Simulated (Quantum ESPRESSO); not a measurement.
# NaCl: electron bands

NaCl, cubic, space group Fm3̄m (No. 225), with a = 5.620 Å. The plot shows bands taken from a PBE calculation by Quantum ESPRESSO (a plane-wave cutoff of 1034 eV). Dots are the computed points. Zero is the top of the valence band.

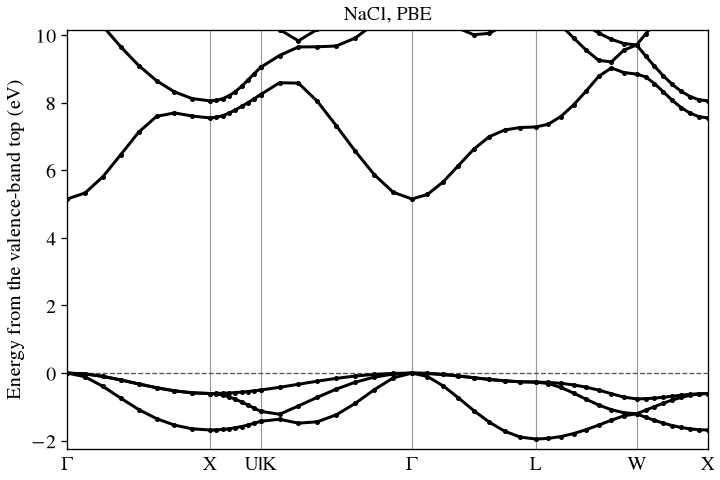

## Read from the plot

1. Where on the path does the valence band peak?
2. Where does the lowest empty state lie?
3. Is the gap on this path direct, and how large is it?

## Answers

1. At Γ.
2. At Γ.
3. Direct, 5.15 eV.

Gaps from PBE tend to fall short of measured ones, often by a third or more.

Wall times in the study that this comes from, which may hold more runs than are used here (Quantum ESPRESSO's pw.x, PBE, NaCl, 2 atoms, cutoff 76 Ry), all on 4 MPI ranks of Arm Neoverse V1, shared host:

| run | k-mesh | wall time |
| --- | --- | --- |
| SCF | 6×6×6 | 4.2 s |
| bands at fixed density | – | 4.6 s |

Each time is that of one step. Some steps read the files of earlier runs, which need not all be listed here.

[This study's Quantum ESPRESSO runs used version 7.5.]
